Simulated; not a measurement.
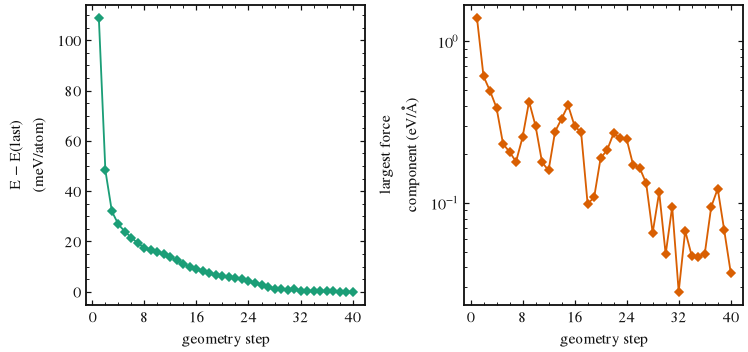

History of a geometry optimisation. Only the atoms move.

The run: Be3Te3H10 (32 atoms in the cell), by DFT PBE, scalar-relativistic, plane waves, PAW; cutoff 420 eV, 1×1×1 k-mesh, Gaussian smearing of 0.05 eV.

Question: How did it end, and what did it gain?

Answer: It had not finished: it stopped at geometry 40. The energy fell by about 110 meV/atom from the first step to the last. Step 31 went uphill and was rejected by the line search. The largest force component goes from about 1.4 eV/Å at the start to 0.037 eV/Å at the end.

Time and hardware: the PBE relaxation behind this (32 atoms in its input) lasted 7 min of wall time on 4 threads of Arm Neoverse V2, with a peak memory of 2.3 GiB. The host was shared with other jobs. The program was a development build.
